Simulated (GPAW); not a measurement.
**AlGaAs2 (R3m): changed settings of a GW run in GPAW**

Aim: change inputs of a GW run on AlGaAs2 (R3m) and see what moves.

Method: LDA and many-body steps on it, plane waves, in GPAW 26.7.0.

## (1) The starting structure

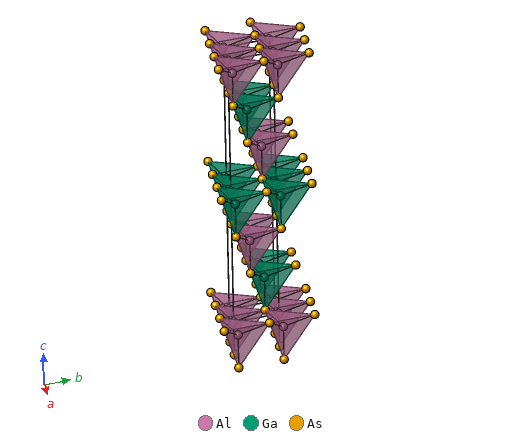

The starting structure, seen slightly off an axis (aluminium pink, gallium teal, arsenic orange). 2×1×1 cells are drawn. This picture shows the conventional cell, with its axes. Some periodic images of atoms are drawn too.

As a file:

```cif
data_structure
_symmetry_space_group_name_H-M 'R3m:H'
_symmetry_Int_Tables_number 160
_cell_length_a 4.0113
_cell_length_b 4.0113
_cell_length_c 19.6376
_cell_angle_alpha 90.000
_cell_angle_beta 90.000
_cell_angle_gamma 120.000
_cell_volume 273.65
loop_
_atom_site_label
_atom_site_type_symbol
_atom_site_symmetry_multiplicity
_atom_site_Wyckoff_symbol
_atom_site_fract_x
_atom_site_fract_y
_atom_site_fract_z
_atom_site_occupancy
Al1 Al 3 a 0.00000 0.00000 0.00024 1
Ga1 Ga 3 a 0.33333 0.66667 0.16654 1
As1 As 3 a 0.66667 0.33333 0.20849 1
As2 As 3 a 0.33333 0.66667 0.04140 1
```

The cell and positions are those that the Materials Project relaxed with its own functionals (PBE, PBE+U or r2SCAN), kept fixed.

## (2) Base

This step: GPAW 26.7.0; G0W0 on LDA, plane waves, PAW.

Now the one-shot GW correction: screening in the RPA, then the self-energy of the levels asked for.

Input file run.py:

```python
import json
import numpy as np
from gpaw.mpi import world
from gpaw.response.g0w0 import G0W0

gw = G0W0('full.gpw',
    filename='gw',
    kpts=[0],
    bands=(6, 10),
    ecut=24,
    nbands=24,
    integrate_gamma='WS',
    ppa=True)
gw.calculate()
res = {mode: {k: v for k, v in r.items() if k != 'sigma_eskwn'}
       for mode, r in gw.all_results.items()}

if world.rank == 0:
    with open('result.json', 'w') as f:
        json.dump(res, f, default=lambda x: x.tolist())
```

Command:

```sh
$ mpirun -n 4 gpaw python run.py
```

Numbers of over 12 decimals in the logs are rounded to 6 here.

Log:

```text
Using integrator: PointIntegrator
FrequencyGridDescriptor(from 0.000+0.000j to 0.000+27.211j eV, 2 points)
Nonperiodic BCs:  [False False False]
Using integrator: PointIntegrator
FrequencyGridDescriptor(from 0.000+0.000j to 0.000+27.211j eV, 2 points)
Nonperiodic BCs:  [False False False]
  ___  _ _ _
 |   || | | |
 | | || | | |
 |__ ||_____|
 |___|

BZ k-points: Symmetries present (total): 6

  [... matrices ...]
64 k-points: 4 x 4 x 4 Monkhorst-Pack grid + [1/8,1/8,1/8]
13 k-points in the irreducible part of the Brillouin zone
       k-points in crystal coordinates                weights
   0:     0.00000000    0.00000000    0.00000000          1/64
   1:     0.25000000    0.00000000   -0.25000000          6/64
   2:     0.25000000    0.00000000    0.00000000          6/64
   3:     0.25000000    0.25000000   -0.25000000          6/64
   4:     0.25000000    0.25000000    0.00000000          6/64
   5:     0.25000000    0.25000000    0.25000000          2/64
   6:     0.50000000    0.00000000    0.00000000          3/64
   7:     0.50000000    0.25000000   -0.25000000          6/64
   8:     0.50000000    0.25000000    0.00000000         12/64
   9:     0.50000000    0.25000000    0.25000000          6/64
          ...
  12:     0.50000000    0.50000000    0.50000000          1/64

Distributing spins, k-points and bands (1 x 1 x 4) over 4 processes
Number of blocks: 1

Quasi particle states:
k-points (IBZ indices): [0]
Band range: (6, 10)
  [... matrices ...]
Computational parameters:
Plane wave cut-off: 24 eV
Number of bands: 24
Coulomb cutoff: None
Broadening: 0.1 eV

fxc modes: GW
Kernel: RPA
Using Godby-Needs plasmon-pole approximation:
  Fitting energy: i*E0, E0 = 1.000 Hartree
Summing all q:

Calculating screened Coulomb potential
No Coulomb truncation
FrequencyGridDescriptor(from 0.000+0.000j to 0.000+27.211j eV, 2 points)
Removing empty qpoint cache files...

Calculating chi0 body with:
    Ground state adapter containing:
    Number of spins: 1
    Number of kpoints: 64
    Number of irreducible kpoints: 13
    Number of completely occupied states: 8
    Number of partially occupied states: 8
    Occupied states memory: 5.233765 M / cpu

    Linear response parametrization:
    q_c: [0.0, 0.0, 0.0]
    Number of frequency points: 2
    Planewave cutoff: 24.0
    Number of bands: 24
    Number of planewaves: 29
    Broadening (eta): 1e-06
    comm.size: 4
    kncomm.size: 4
    blockcomm.size: 1

    Memory estimate of potentially large arrays:
        chi0_wGG: 0.025665 M / cpu
Integrating chi0 body.

Symmetries of q_c:
    Direct symmetries (Uq -> q): 6
    Indirect symmetries (TUq -> q): 6
In total 12 allowed symmetries.

  [... matrices ...]
13 groups of equivalent kpoints. 79.6875% reduction.

Integral kind: response function
Integrating chi0 head and wings.

Symmetries of q_c:
    Direct symmetries (Uq -> q): 6
    Indirect symmetries (TUq -> q): 6
In total 12 allowed symmetries.

  [... matrices ...]
13 groups of equivalent kpoints. 79.6875% reduction.

Integral kind: response function wings

Calculating chi0 body with:
    Ground state adapter containing:
    Number of spins: 1
    Number of kpoints: 64
    Number of irreducible kpoints: 13
    Number of completely occupied states: 8
    Number of partially occupied states: 8
    Occupied states memory: 5.233765 M / cpu

[... the further q-points ...]

Results:
f:      Occupation numbers
eps:     KS-eigenvalues [eV]
vxc:     KS vxc [eV]
exx:     Exact exchange [eV]
sigma:   Self-energies [eV]
dsigma:  Self-energy derivatives
Z:       Renormalization factors
qp:      QP-energies [eV]

k-point 0 (0): (0.000, 0.000, 0.000)                GW
band       f     eps     vxc     exx   sigma  dsigma       Z      qp
                                                                   GW
   6   1.000   4.268 -14.715 -16.128   2.418  -0.249   0.801   5.073
   7   1.000   4.268 -14.715 -16.128   2.417  -0.249   0.801   5.072
   8   0.000   5.007 -15.369 -11.060  -2.193  -0.237   0.809   6.718
   9   0.000   6.050 -13.227  -8.723  -2.722  -0.240   0.806   7.487
```

It took 26 s on 4 MPI ranks of Arm Neoverse V1, shared host; peak memory 1.6 GiB; 1.8 min of CPU time.

Numbers from this step:

```
G0W0 gap on the points computed              : 1.645 eV
least direct G0W0 gap on the computed points : 1.645 eV
Z at the valence top                         : 0.8008
Z at the conduction bottom                   : 0.8086
starting gap on the mesh                     : 0.7393 eV
k of the valence top                         : 0, 0, 0
k of the conduction bottom                   : 0, 0, 0
```

The gap on the mesh goes from 0.74 eV to 1.65 eV, a correction of +0.91 eV.

## (3) Fit frequency of the plasmon pole

Edit run.py of step 2 so:

```diff
@@ -9,6 +9,7 @@
     bands=(6, 10),
-    ecut=24,
-    nbands=24,
+    ecut=32,
+    nbands=37,
     integrate_gamma='WS',
-    ppa=True)
+    ppa=True,
+    E0=10.0)
 gw.calculate()
```

Command:

```sh
$ mpirun -n 4 gpaw python run.py
```

Log:

```text
Using integrator: PointIntegrator
FrequencyGridDescriptor(from 0.000+0.000j to 0.000+10.000j eV, 2 points)
Nonperiodic BCs:  [False False False]
Using integrator: PointIntegrator
FrequencyGridDescriptor(from 0.000+0.000j to 0.000+10.000j eV, 2 points)
Nonperiodic BCs:  [False False False]
  ___  _ _ _
 |   || | | |
 | | || | | |
 |__ ||_____|
 |___|

BZ k-points: Symmetries present (total): 6

  [... matrices ...]
64 k-points: 4 x 4 x 4 Monkhorst-Pack grid + [1/8,1/8,1/8]
13 k-points in the irreducible part of the Brillouin zone
       k-points in crystal coordinates                weights
   0:     0.00000000    0.00000000    0.00000000          1/64
   1:     0.25000000    0.00000000   -0.25000000          6/64
   2:     0.25000000    0.00000000    0.00000000          6/64
[...]
9:     0.50000000    0.25000000    0.25000000          6/64
          ...
  12:     0.50000000    0.50000000    0.50000000          1/64

Distributing spins, k-points and bands (1 x 1 x 4) over 4 processes
Number of blocks: 1

Quasi particle states:
k-points (IBZ indices): [0]
Band range: (6, 10)
  [... matrices ...]
Computational parameters:
Plane wave cut-off: 32 eV
Number of bands: 37
Coulomb cutoff: None
Broadening: 0.1 eV

fxc modes: GW
Kernel: RPA
Using Godby-Needs plasmon-pole approximation:
  Fitting energy: i*E0, E0 = 0.367 Hartree
Summing all q:

Calculating screened Coulomb potential
No Coulomb truncation
FrequencyGridDescriptor(from 0.000+0.000j to 0.000+10.000j eV, 2 points)
Removing empty qpoint cache files...

Calculating chi0 body with:
    Ground state adapter containing:
    Number of spins: 1
    Number of kpoints: 64
    Number of irreducible kpoints: 13
    Number of completely occupied states: 8
    Number of partially occupied states: 8
    Occupied states memory: 5.233765 M / cpu

    Linear response parametrization:
    q_c: [0.0, 0.0, 0.0]
    Number of frequency points: 2
    Planewave cutoff: 32.0
    Number of bands: 37
    Number of planewaves: 37
    Broadening (eta): 1e-06
    comm.size: 4
    kncomm.size: 4
    blockcomm.size: 1

    Memory estimate of potentially large arrays:
        chi0_wGG: 0.041779 M / cpu
Integrating chi0 body.

Symmetries of q_c:
    Direct symmetries (Uq -> q): 6
    Indirect symmetries (TUq -> q): 6
In total 12 allowed symmetries.

  [... matrices ...]
13 groups of equivalent kpoints. 79.6875% reduction.

Integral kind: response function
Integrating chi0 head and wings.

Symmetries of q_c:
    Direct symmetries (Uq -> q): 6
    Indirect symmetries (TUq -> q): 6
In total 12 allowed symmetries.

  [... matrices ...]
13 groups of equivalent kpoints. 79.6875% reduction.

Integral kind: response function wings

Calculating chi0 body with:
    Ground state adapter containing:
    Number of spins: 1
    Number of kpoints: 64
    Number of irreducible kpoints: 13
    Number of completely occupied states: 8
    Number of partially occupied states: 8
    Occupied states memory: 5.233765 M / cpu

    Linear response parametrization:
[... the further q-points ...]

Results:
f:      Occupation numbers
eps:     KS-eigenvalues [eV]
vxc:     KS vxc [eV]
exx:     Exact exchange [eV]
sigma:   Self-energies [eV]
dsigma:  Self-energy derivatives
Z:       Renormalization factors
qp:      QP-energies [eV]

k-point 0 (0): (0.000, 0.000, 0.000)                GW
band       f     eps     vxc     exx   sigma  dsigma       Z      qp
                                                                   GW
   6   1.000   4.268 -14.715 -16.128   2.117  -0.277   0.783   4.819
   7   1.000   4.268 -14.715 -16.128   2.116  -0.277   0.783   4.819
   8   0.000   5.007 -15.369 -11.060  -2.440  -0.265   0.791   6.485
   9   0.000   6.050 -13.227  -8.723  -3.011  -0.269   0.788   7.226
```

Elapsed: 37 s, on 4 MPI ranks; peak memory 1.4 GiB; 2.5 min of CPU time.

This step gave:

```
G0W0 gap on the points computed              : 1.665 eV
least direct G0W0 gap on the computed points : 1.665 eV
Z at the valence top                         : 0.7831
Z at the conduction bottom                   : 0.7907
starting gap on the mesh                     : 0.7393 eV
k of the valence top                         : 0, 0, 0
k of the conduction bottom                   : 0, 0, 0
```

Against G0W0 in GPAW (4×4×4 mesh, 24 bands, screening to 24 eV, Godby-Needs plasmon pole), the gap moves by +0.020 eV.

## (4) Bands and relbands together

Edit run.py of step 3 so:

```diff
@@ -13,3 +13,3 @@
     ppa=True,
-    E0=10.0)
+    relbands=(-1, 1))
 gw.calculate()
```

Command:

```sh
$ mpirun -n 4 gpaw python run.py
```

Log:

```text
Using integrator: PointIntegrator
FrequencyGridDescriptor(from 0.000+0.000j to 0.000+27.211j eV, 2 points)
Nonperiodic BCs:  [False False False]
Using integrator: PointIntegrator
FrequencyGridDescriptor(from 0.000+0.000j to 0.000+27.211j eV, 2 points)
Nonperiodic BCs:  [False False False]

--- the script ended with ---
ValueError: Use bands or relbands!
```

Wall time 12 s (4 MPI ranks); peak memory 0.62 GiB.

The run stopped with an error after 12 s.

The program's words: ValueError: Use bands or relbands!

The fault put into this input: bands and relbands together.

## (5) Side by side

Times are wall times on 4 MPI ranks of Arm Neoverse V1, shared host, good to a factor of about two.

| run | mesh | bands | screening cutoff (eV) | DFT gap (eV) | gap on the mesh (eV) | direct (eV) | time |
| --- | --- | --- | --- | --- | --- | --- | --- |
| base | 4×4×4 | 24 | 24 | 0.739 | 1.645 | 1.645 | 26 s |
| fit frequency of the plasmon pole | 4×4×4 | 37 | 32 | 0.739 | 1.665 | 1.665 | 37 s |

## (6) Results

```
base                              : 1.645 eV
fit frequency of the plasmon pole : 1.665 eV
known limits                      : not at the basis limit; no spin-orbit coupling
```

In words: Fit frequency of the plasmon pole: +0.020 eV against base (keys changed: ecut_chi, nbands and E0; the shift is their joint effect). Bands and cutoff are finite, so the gap is not at the basis limit. The miss can reach some tenths of an eV and take either sign; the mesh is an error of its own. These stock PAW sets were not made for GW; the filled d or f shell of As and Ga lies in the frozen core, which bears on start and correction. In the G0W0 runs levels were corrected at 1 k point alone, so a gap called «on the mesh» is the least over those, and an edge elsewhere would be missed. The many-body steps are scalar-relativistic: spin-orbit coupling is not in them.

[Paths, hosts, dates, memory and timing lines, banners, echoed tables and standing remarks are left out of the program output.]

[Logs are printed without paths, hosts, clocks, repeated set-up lines and the standing remarks that a program may print on its own settings, such as how far it seeks lower states.]

[Runs of the session that timed out or met a known fault of the program may be left out.]

[Hosts, paths, dates, database ids (printed as entryN), source tags and the programs' standing remarks are cut or masked in the printed files.]
